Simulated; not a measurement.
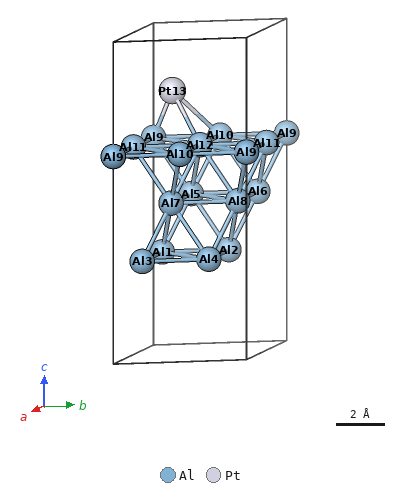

**Figure 1.** The structure as given in the input (ball-and-stick view of the cell of the calculation, with the vacuum cut short, seen slightly off an axis; atoms are numbered from 1 in the order of the input).

**Run report: Al12Pt, single-point calculation**

System: Al12Pt (slab, 13 atoms in the cell).
Method: DFT, PBE, plane waves, PAW, PAW set soft_1, no spin polarisation.

The structure derives from an entry of the Crystallography Open Database. Figures and captions count atoms from 1; the log counts them from 0 in places.

### Input
```yaml
crystal:
  lattice:
    - [5.7135165837, 0.0, 0.0]
    - [-2.8567582918, 4.9480505064, 0.0]
    - [0.0, 0.0, 20.1013782055]
  atoms:
    - { symbol: Al, position: [0.3333333333, 0.1666666667, 0.1989913308] }
    - { symbol: Al, position: [0.3333333334, 0.6666666667, 0.1989913308] }
    - { symbol: Al, position: [0.8333333334, 0.1666666667, 0.1989913308] }
    - { symbol: Al, position: [0.8333333333, 0.6666666667, 0.1989913308] }
    - { symbol: Al, position: [0.1666666667, 0.3333333333, 0.3134471548] }
    - { symbol: Al, position: [0.1666666667, 0.8333333333, 0.3134471548] }
    - { symbol: Al, position: [0.6666666667, 0.3333333333, 0.3134471548] }
    - { symbol: Al, position: [0.6666666667, 0.8333333333, 0.3134471548] }
    - { symbol: Al, position: [0.0, 0.0, 0.427899924] }
    - { symbol: Al, position: [0.0, 0.5, 0.427899924] }
    - { symbol: Al, position: [0.5, 0.0, 0.427899924] }
    - { symbol: Al, position: [0.5, 0.5, 0.427899924] }
    - { symbol: Pt, position: [0.0833333334, 0.1666666667, 0.5282724116] }
basis:
  ecutwfc: "350 eV"
kpoints:
  mp_grid: { grid: [6, 6, 1] }
hamiltonian:
  xc: pbe
  pseudopotentials: { kind: paw, paw: { folder: soft_1 } }
scf:
  occupations: { method: tetrahedron_uncorrected }
  convergence: { dr2_threshold: 1.0e-09 }
output:
  forces: true
  eigenvalues: true
efield:
  axis: 3
  dipole_correction: true
  ramp_width: 0.04
```

Hardware: 1 thread of Arm Neoverse N1, 24 GiB of memory available, shared host.

Launch command:
```bash
dft run input.yaml --threads 1 --pin off --max-ram 3072MiB --backend cpu --events-out ev --progress --plain --runs-dir out
```

### Log
```
Warning: basis.ecutwfc = 350 eV is below the records' recommended 420 eV, and the density's cutoff is lower with it unless basis.ecutrho_ratio is high enough to keep the records' density cutoff: compare with a run at a higher cutoff
Engine: dft, aarch64-unknown-linux-gnu
Pseudopotentials: kind: paw
Pseudopotential: Al, paw, valence charge 3, recommended cutoff 420 eV (normal), [file]
Pseudopotential: Pt, paw, valence charge 18, recommended cutoff 420 eV (normal), [file]
Functional definition: PBE
  parameter kappa = 0.804
  parameter beta = 0.06672455060314922
  exchange = pbe_x(kappa = kappa, mu = beta*pi^2/3)
  correlation = pbe_c(beta = beta)
Crystal: 13 atoms, lattice volume = 568.281 Å³
Basis set: ecut = 350 eV, 8443 PW (Γ), exchange–correlation on 72×72×250 points (8 copies of the dense FFT grid, shifted against one another)
Bands: 40, of which v1, the nominal top of the filled ones, is band 27 counted from 1 (26 counted from 0)
Symmetry: 2 space group operations
Space group: Cm (ITA 8), of the structure as read, at distance tolerance 8.3e-5 Å
k-points: 13 of 36 (time reversal used)
Non-local potential: Al, projectors of the file, l = 0: 2, l = 1: 2, l = 2: 1
Non-local potential: Pt, projectors of the file, l = 0: 3, l = 1: 2, l = 2: 2, l = 3: 1
PAW form: soft (Blöchl's): semilocal exchange-correlation on the pseudo side does not see the compensation charge
PAW one-centre angular grid: Al, 110 points (default); XC on 64 Gauss nodes
PAW one-centre angular grid: Pt, 590 points (default); XC on 64 Gauss nodes
Initial density: superposition of atomic densities (neutral atoms: chi_scale 0, normalization atom)
Initial wavefunctions: pseudopotential atomic-orbital guess
Functional: x = pbe(κ = 0.804, μ = 0.2195149727645171), c = pbe(β = 0.06672455060314922)
SCF iter   1: F=—  HF=-18973.788987 eV  |F-HF|=—  |Δ(HF+E_count)|=         —  Δρ=2.76e-2  dr2=2.49e1  ethr=3.10e-3  p=-0.000 e·Å  D=-1.35e-6 V/Å  ΔV_dip=0.00 eV  dr2_dipole=1.06e0  V_vac-E_F(+/−)=6.42/6.42 eV  ⟨swp⟩=8.2  Hψ=2756  notcnv=0  defer=27
efield: sawtooth ramp at fractional position 0.8436 (placed from the atoms, in the widest stretch of the axis that holds none; the zero of the levels goes with the place), width 0.0400; the density the first Hamiltonian is built on has a dipole p = -0.000 e·Å; the dipole correction subtracts the counter field D = -1.35e-6 V/Å, which shifts the + side's vacuum level by +0.00 eV against the − side's; the planar-averaged density in the ramp window peaks in size at 5.6e-6 e/Å³
preconditioner: auto → none  [metal: no gap  n_scr=64 (ndim 8)  ℏωp=10.6 eV  f_vac=0.469  sad-step TF]
SCF iter   2: F=—  HF=-18972.065906 eV  |F-HF|=—  |Δ(HF+E_count)|=    1.72e0  Δρ=1.74e-2  dr2=6.29e0  ethr=3.10e-3  p=-0.001 e·Å  D=-2.49e-4 V/Å  ΔV_dip=0.01 eV  dr2_dipole=3.80e-1  V_vac-E_F(+/−)=6.46/6.45 eV  ⟨swp⟩=2.9  Hψ=1116  notcnv=0  defer=64  κ⁻¹=1.0e0(r=1)
SCF iter   3: F=—  HF=-18980.197126 eV  |F-HF|=—  |Δ(HF+E_count)|=    8.13e0  Δρ=4.43e-2  dr2=2.23e2  ethr=3.10e-3  p=-0.641 e·Å  D=-2.04e-1 V/Å  ΔV_dip=4.10 eV  dr2_dipole=1.27e2  V_vac-E_F(+/−)=5.06/0.96 eV  ⟨swp⟩=10.3  Hψ=2436  notcnv=0  defer=62  κ⁻¹=4.2e-2(r=2)
SCF iter   4: F=—  HF=-18973.762646 eV  |F-HF|=—  |Δ(HF+E_count)|=    6.43e0  Δρ=1.73e-2  dr2=5.92e1  ethr=3.10e-3  p=0.375 e·Å  D=1.20e-1 V/Å  ΔV_dip=-2.40 eV  dr2_dipole=3.33e1  V_vac-E_F(+/−)=3.03/5.43 eV  ⟨swp⟩=7.3  Hψ=1936  notcnv=0  defer=81  κ⁻¹=1.0e-2(r=3)
SCF iter   5: F=—  HF=-18970.881988 eV  |F-HF|=—  |Δ(HF+E_count)|=    2.88e0  Δρ=5.19e-3  dr2=7.40e-1  ethr=3.10e-3  p=0.039 e·Å  D=1.24e-2 V/Å  ΔV_dip=-0.25 eV  dr2_dipole=9.99e-2  V_vac-E_F(+/−)=4.82/5.07 eV  ⟨swp⟩=5.6  Hψ=1242  notcnv=0  defer=80  κ⁻¹=2.6e-4(r=4)
SCF iter   6: F=—  HF=-18970.768669 eV  |F-HF|=—  |Δ(HF+E_count)|=   1.13e-1  Δρ=2.67e-3  dr2=1.84e-1  ethr=1.37e-3  p=-0.039 e·Å  D=-1.23e-2 V/Å  ΔV_dip=0.25 eV  dr2_dipole=3.43e-2  V_vac-E_F(+/−)=4.80/4.55 eV  ⟨swp⟩=3.4  Hψ=842  notcnv=0  defer=80  κ⁻¹=5.5e-5(r=5)
SCF iter   7: F=—  HF=-18970.741310 eV  |F-HF|=—  |Δ(HF+E_count)|=   2.74e-2  Δρ=7.08e-4  dr2=1.06e-2  ethr=3.40e-4  p=-0.038 e·Å  D=-1.22e-2 V/Å  ΔV_dip=0.25 eV  dr2_dipole=7.18e-4  V_vac-E_F(+/−)=4.40/4.16 eV  ⟨swp⟩=4.2  Hψ=971  notcnv=0  defer=79  κ⁻¹=1.7e-5(r=6)
SCF iter   8: F=—  HF=-18970.740736 eV  |F-HF|=—  |Δ(HF+E_count)|=   5.74e-4  Δρ=3.97e-4  dr2=3.42e-3  ethr=1.97e-5  p=-0.056 e·Å  D=-1.79e-2 V/Å  ΔV_dip=0.36 eV  dr2_dipole=9.94e-4  V_vac-E_F(+/−)=4.41/4.05 eV  ⟨swp⟩=4.8  Hψ=942  notcnv=0  defer=79  κ⁻¹=1.7e-6(r=7)
SCF iter   9: F=—  HF=-18970.740303 eV  |F-HF|=—  |Δ(HF+E_count)|=   4.34e-4  Δρ=1.10e-4  dr2=1.95e-4  ethr=6.33e-6  p=-0.055 e·Å  D=-1.75e-2 V/Å  ΔV_dip=0.35 eV  dr2_dipole=9.44e-7  V_vac-E_F(+/−)=4.43/4.08 eV  ⟨swp⟩=3.2  Hψ=807  notcnv=0  defer=73  κ⁻¹=1.8e-7(r=8)
SCF iter  10: F=—  HF=-18970.740300 eV  |F-HF|=—  |Δ(HF+E_count)|=   2.64e-6  Δρ=3.41e-5  dr2=1.91e-5  ethr=3.61e-7  p=-0.056 e·Å  D=-1.79e-2 V/Å  ΔV_dip=0.36 eV  dr2_dipole=2.09e-6  V_vac-E_F(+/−)=4.43/4.07 eV  ⟨swp⟩=4.3  Hψ=909  notcnv=0  defer=77  κ⁻¹=5.2e-8(r=8)
SCF iter  11: F=—  HF=-18970.740302 eV  |F-HF|=—  |Δ(HF+E_count)|=   1.76e-6  Δρ=9.00e-6  dr2=6.30e-7  ethr=3.54e-8  p=-0.056 e·Å  D=-1.79e-2 V/Å  ΔV_dip=0.36 eV  dr2_dipole=7.37e-8  V_vac-E_F(+/−)=4.43/4.06 eV  ⟨swp⟩=3.9  Hψ=818  notcnv=0  defer=78  κ⁻¹=2.9e-9(r=8)
SCF iter  12: F=—  HF=-18970.740309 eV  |F-HF|=—  |Δ(HF+E_count)|=   7.27e-6  Δρ=4.25e-6  dr2=2.46e-7  ethr=1.17e-9  p=-0.056 e·Å  D=-1.80e-2 V/Å  ΔV_dip=0.36 eV  dr2_dipole=8.26e-8  V_vac-E_F(+/−)=4.43/4.06 eV  ⟨swp⟩=5.5  Hψ=1108  notcnv=0  defer=76  κ⁻¹=4.5e-9(r=8)
SCF iter  13: F=—  HF=-18970.740309 eV  |F-HF|=—  |Δ(HF+E_count)|=   3.97e-8  Δρ=1.62e-6  dr2=4.19e-8  ethr=4.55e-10  p=-0.056 e·Å  D=-1.80e-2 V/Å  ΔV_dip=0.36 eV  dr2_dipole=4.18e-9  V_vac-E_F(+/−)=4.43/4.06 eV  ⟨swp⟩=3.2  Hψ=760  notcnv=0  defer=75  κ⁻¹=1.2e-7(r=8)
SCF iter  14: F=—  HF=-18970.740309 eV  |F-HF|=—  |Δ(HF+E_count)|=   1.39e-8  Δρ=9.57e-7  dr2=1.89e-7  ethr=7.76e-11  p=-0.056 e·Å  D=-1.80e-2 V/Å  ΔV_dip=0.36 eV  dr2_dipole=1.12e-7  V_vac-E_F(+/−)=4.43/4.06 eV  ⟨swp⟩=4.5  Hψ=843  notcnv=0  defer=77  κ⁻¹=1.8e-7(r=8)
SCF iter  15: F=—  HF=-18970.740309 eV  |F-HF|=—  |Δ(HF+E_count)|=   9.16e-9  Δρ=3.88e-7  dr2=4.04e-9  ethr=7.76e-11  p=-0.056 e·Å  D=-1.80e-2 V/Å  ΔV_dip=0.36 eV  dr2_dipole=1.71e-9  V_vac-E_F(+/−)=4.43/4.06 eV  ⟨swp⟩=3.1  Hψ=610  notcnv=0  defer=73  κ⁻¹=1.8e-7(r=8)
SCF iter  16: F=-18970.740309 eV  HF=-18970.740309 eV  |F-HF|=1.09e-11  |Δ(HF+E_count)|=  5.38e-10  Δρ=1.27e-7  dr2=1.54e-10  ethr=1.85e-12  p=-0.056 e·Å  D=-1.80e-2 V/Å  ΔV_dip=0.36 eV  dr2_dipole=7.29e-12  V_vac-E_F(+/−)=4.43/4.06 eV  ⟨swp⟩=18.2  Hψ=3154  notcnv=0
SCF 1 converged in 16 iterations: F = -18970.740309 eV  dr2 = 1.54e-10
  greatest PAW one-centre occupation: 1.000 electrons in one spin orbital (limit 2), on the Pt atom at site 12 (counted from 0), in its partial waves of l = 0
```

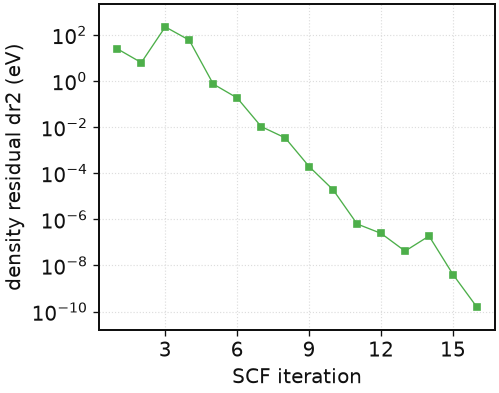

**Figure 2.** Convergence of the self-consistent field: density residual dr2 against the SCF iteration. The residual falls unevenly and jumps up by a factor of two or more 2 times on the way down.

```
SCF converged after 16 iterations
Stability not checked: this state was not tested for a lower state beside it, because the mixer in use, unlike msr1, does not test its closes by its own steps (another_mixer; see scf.mixing.algorithm and scf.lower_state_search)
Free energy (F): -18970.740309 eV
Harris-Foulkes:  -18970.740309 eV  (|F-HF|=1.09e-11)
Internal energy: -18970.740236 eV  (E = F + TS)
E sigma→0 (E₀):  -18970.740309 eV
Entropy (-TS):   -0.000073 eV (-0.006 meV/atom)
Fermi energy:    0.712289 eV
Dipole field:    D = -0.017976 V/Å  (p = -0.056453 e·Å, saw-weighted, corrected)
Work function:   Φ+ = 4.4255 eV   Φ− = 4.0641 eV
Levels:          The Fermi level and band energies are counted from a zero that moves with the ramp; work functions are not
--- Per-component energies (eV) ---
  E_band       = -634.503981
  E_kinetic    = 860.687033
  E_local      = -13043.729115  (includes V_loc(G=0)·N_el)
  E_nonlocal   = 326.507406
  E_hartree    = 6097.270985
  E_xc         = -676.659392
  E_vxc        = -610.313001  (∫ρ·V_xc dr)
  E_paw        = -15118.166283  (= ΣΔE_a)
  E_vpaw       = -362.620457  (= ΣTr[D̂ρ^β])
  E_aug_tail   = 0.003043  (compensation charges beyond the density's cutoff)
  E_efield     = 0.000507  (sawtooth field / dipole correction)
  E_vefield    = 0.419023  (∫n·V_field dr)
  E_ewald      = 2583.345579
  E_smearing   = -0.000073  (= −TS)
  E_closure    = 0.000000  (closes the sum)
  Σ components = -18970.740309   (vs F -18970.740309, Δ=0.00e0)
--- Forces (eV/Å), atoms counted from 1 ---
  atom   1  Al     0.06389670     0.03787365    -0.06860337
  atom   2  Al    -0.00000000    -0.03598888    -0.11912387
  atom   3  Al    -0.06389670     0.03787365    -0.06860337
  atom   4  Al    -0.00000000    -0.04777764    -0.12754454
  atom   5  Al     0.00000000     0.09325871     0.14175986
  atom   6  Al     0.05758484    -0.01904300     0.03226612
  atom   7  Al    -0.00000000    -0.00678756     0.00505235
  atom   8  Al    -0.05758484    -0.01904300     0.03226612
  atom   9  Al    -0.00000000    -1.36184666    -1.54856072
  atom  10  Al     0.12715500    -0.18426503     0.78154083
  atom  11  Al    -0.00000000    -0.11435447     0.20085333
  atom  12  Al    -0.12715500    -0.18426503     0.78154083
  atom  13  Pt     0.00000000     1.80436412    -0.04284438
  max |Σ_I F_I| component: 1.13e-6 eV/Å
--- Band table (eV; the first three rows and the last of 13) ---
  k-point 0: bands = ["-96.4880", "-50.9648", "-50.5929", "-50.5463", "-9.8737", "-8.2095", "-5.6432", "-4.1328", "-4.0508", "-4.0472", "-3.9717", "-3.9603", "-3.9459", "-3.1209", "-2.8503", "-2.7769", "-2.5781", "-2.4463", "-2.3708", "-2.0549", "-1.4995", "-1.2551", "-1.1054", "-1.0486", "-0.9066", "-0.1219", "0.4578", "0.6617", "0.7508", "0.8343", "0.9119", "1.0988", "2.3840", "3.2806", "3.2997", "3.3961", "3.4215", "3.5522", "3.5997", "4.3100"]
  k-point 1: bands = ["-96.4880", "-50.9648", "-50.5929", "-50.5463", "-9.7069", "-8.0454", "-5.7792", "-5.4782", "-4.8068", "-4.7981", "-4.2121", "-3.3824", "-3.3019", "-2.9676", "-2.9065", "-2.6181", "-2.2908", "-2.0961", "-1.9022", "-1.6350", "-1.2523", "-1.1850", "-0.9456", "-0.6615", "-0.6529", "-0.1540", "0.1197", "0.1754", "0.4654", "1.6807", "1.7355", "1.7774", "2.4161", "2.6490", "2.6829", "2.8477", "4.3451", "4.4070", "4.4807", "4.6108"]
  k-point 2: bands = ["-96.4880", "-50.9648", "-50.5929", "-50.5463", "-9.2076", "-7.5589", "-7.2254", "-5.6421", "-5.2861", "-5.2777", "-4.9759", "-3.7881", "-3.7252", "-3.1454", "-2.3551", "-1.9400", "-1.8389", "-1.6921", "-1.4956", "-1.2171", "-1.0343", "-0.9777", "-0.4465", "-0.2544", "-0.0643", "0.4355", "0.5188", "0.6585", "1.0204", "2.0003", "2.0462", "2.2261", "2.4144", "2.4314", "2.8802", "3.1970", "3.2549", "3.7225", "4.2201", "4.2413"]
  k-point 12: bands = ["-96.4880", "-50.9648", "-50.5929", "-50.5463", "-8.7106", "-7.7222", "-7.0706", "-6.7362", "-6.0947", "-5.1454", "-4.5272", "-3.8574", "-3.5915", "-2.7969", "-2.4961", "-2.0816", "-1.8116", "-1.5574", "-1.3729", "-1.1732", "-0.9731", "-0.8449", "-0.3287", "-0.1357", "0.0273", "0.5290", "0.9108", "1.0249", "1.4600", "1.8979", "1.9513", "2.6303", "2.7079", "2.8120", "2.8819", "3.5295", "3.6244", "3.7592", "4.1557", "4.5152"]
```

### Summary

| quantity | value |
| --- | --- |
| outcome | converged |
| electrons treated | 54 |
| free energy | −18970.7403 eV |
| Fermi energy | 0.712 eV |
| gap on the k-point mesh | none (metallic) |
| largest force (length of the vector) | 2.062 eV/Å |
| wall time | 53 s |
| peak memory | 0.53 GiB |

### Notes

Settings chosen away from the usual ones: scf.occupations.width removed; scf.occupations.method set to tetrahedron_uncorrected (from gaussian); basis.ecutwfc set to 350 eV (from 420); scf.convergence.dr2_threshold set to 1e-09. These settings are looser than, or depart from, a standard set-up, so the numbers are not reference values for this system. The program warns: the cutoff is below the recommended one. Spin–orbit coupling is left out, which matters for Pt.
